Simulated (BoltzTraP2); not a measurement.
# CuI: Seebeck coefficient across the gap

Marshite (CuI), cubic, space group F4̄3m (No. 216); a = 5.862 Å. Bands from the unnamed code with r²SCAN, interpolated and summed by BoltzTraP2 with a constant relaxation time.

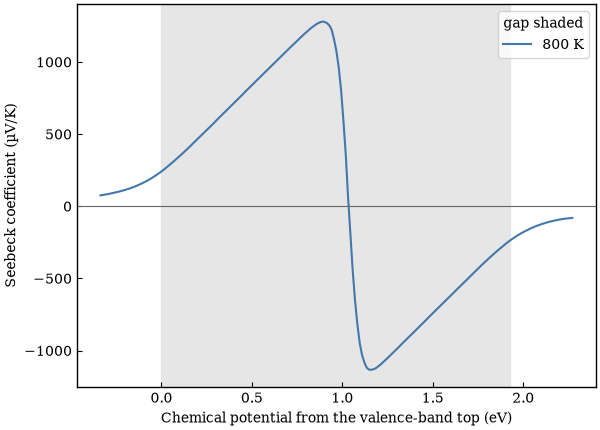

At 800 K S reaches 1280 µV/K on the hole side of the gap and −1133 µV/K on the electron side. It passes through zero at 1.03 eV, where the parts of holes and electrons cancel, close to the middle of the gap. The rule of Goldsmid and Sharp, E_g ≈ 2e|S|T at the largest |S|, gives 2.05 eV; the gap of these bands is 1.93 eV. r²SCAN tends to make gaps too small, and the peaks with them. Spin–orbit coupling is left out; it would split the bands at the edges, which can change the curves for holes most.

Unless a measurement is named, the values are calculated.

Measured cost of this study's runs, whether or not they are used above (r2SCAN, CuI, 2 atoms), all on 2 threads of AMD EPYC 9R45 (Zen 5), shared host:

| program | run | k-mesh | cutoff | dense mesh | wall time |
| --- | --- | --- | --- | --- | --- |
| unnamed code | SCF | 8×8×8 | 500 eV | – | 1.8 s |
| unnamed code | SCF, dense-mesh levels and bands, from a saved state | 8×8×8 | 500 eV | 18×18×18 | 5.6 s |
| BoltzTraP2 | BoltzTraP2 interpolation and integration | – | – | 18×18×18 | 2.6 s |
